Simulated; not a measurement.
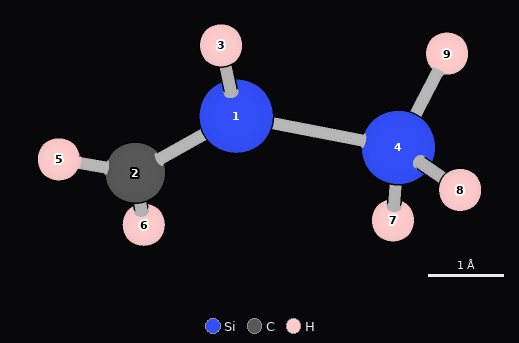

*The input geometry (ball-and-stick view, seen at a tilt; atoms are numbered from 1 in the order of the input).*

Bond lengths as drawn: C–H 1.08 Å, C–Si 1.71 Å, H–Si 1.48 to 1.49 Å and Si–Si 2.32 Å.

**Run report: CH6Si2, single-point calculation**

CH6Si2, computed with RKS B97M-V/def2-TZVPP.

The geometry comes from this level: PBE0-D4/def2-TZVP.

**Log**
```
Functional definition: B97M-V
  name "B97M-V"
  cite "Mardirossian & Head-Gordon, J. Chem. Phys. 142, 074111 (2015) doi:10.1063/1.4907719"
  cite "Becke, J. Chem. Phys. 107, 8554 (1997) doi:10.1063/1.475007"
  cite "Vydrov & Van Voorhis, J. Chem. Phys. 133, 244103 (2010) doi:10.1063/1.3521275"
  # Of w^i u^j: cxij and so on, Table III.
  parameter cx00 = 1.000
  parameter cx01 = 1.308
  parameter cx02 = 1.901
  parameter cx10 = 0.416
  parameter cx11 = 3.070
  parameter css00 = 1.000
  parameter css02 = -1.855
  parameter css10 = -5.668
  parameter css32 = -20.497
  parameter css42 = -20.364
  parameter cos00 = 1.000
  parameter cos01 = 1.573
  parameter cos03 = -6.298
  parameter cos10 = 2.535
  parameter cos32 = -6.427
  parameter b = 6.0
  parameter c = 0.01
  gx(w, u) = cx00 + cx01*u + cx02*u^2 + (cx10 + cx11*u)*w
  gss(w, u) = css00 + css02*u^2 + css10*w + (css32*w^3 + css42*w^4)*u^2
  gos(w, u) = cos00 + cos01*u + cos03*u^3 + cos10*w + cos32*w^3*u^2
  exchange = spin_sum(e_x_unif_s*gx(b97_w, b97_u_x))
  correlation = spin_sum(e_c_pw_mod_same_spin*gss(b97_w, b97_u_same))
      + integral(e_c_pw_mod_opposite_spin*gos(b97_w_opposite, b97_u_opposite)) + vv10(b, c)
1110 factors; their error is unknown
mean field evaluation 1: about -16874.9512 eV, gradient 6.2e1 eV
mean field evaluation 2: about -16841.9081 eV, gradient 1.0e2 eV
mean field evaluation 4: about -16885.1868 eV, gradient 7.8e0 eV
mean field evaluation 8: about -16885.4111 eV, gradient 2.1e-1 eV
mean field evaluation 16: about -16885.3732 eV, gradient 2.9e-4 eV
mean field -16885.37324485 eV, -620.5260214311 hartree, gradient 3.6e-5 eV, S^2 0.000000; 0 other end points of the search recorded, 0 dependent functions left out
reference -16885.37331156 eV, -620.5260238828 hartree; 20, 20 occupied and 179, 179 virtual orbitals, 1110 factors
Total energy: -16885.37331156 eV, -620.5260238828 hartree
```

This output came from the following input.

**Input**
```yaml
crystal:
  periodic: [false, false, false]
  atoms:
    - {symbol: Si, position_ang: [-0.217240, 1.575153, 0.031174]}
    - {symbol: C, position_ang: [0.681863, 1.437699, -1.413320]}
    - {symbol: H, position_ang: [0.242983, 2.494125, 1.101937]}
    - {symbol: Si, position_ang: [-2.163295, 0.355575, 0.370745]}
    - {symbol: H, position_ang: [1.592993, 1.996744, -1.596440]}
    - {symbol: H, position_ang: [0.373164, 0.776055, -2.214978]}
    - {symbol: H, position_ang: [-2.402860, -0.472368, -0.839286]}
    - {symbol: H, position_ang: [-3.320763, 1.263094, 0.591083]}
    - {symbol: H, position_ang: [-2.031602, -0.527121, 1.560488]}
basis:
  gaussian: {orbitals: def2-TZVPP}
hamiltonian: {xc: {name: B97M-V}}
```

Launch command:
```bash
dft run in.yaml --threads 8 --pin off --events-out ev --progress --plain --max-ram 19148MiB
```

**Results in brief**

```csv
quantity,value
outcome,converged
total energy,−16885.3733 eV
SCF solution under orbital rotations,stable
hardware,"8 threads of Intel Xeon, 54 GiB of memory available, shared host"
wall time,1.8 s (CPU time 12 s)
peak memory,0.64 GiB
```
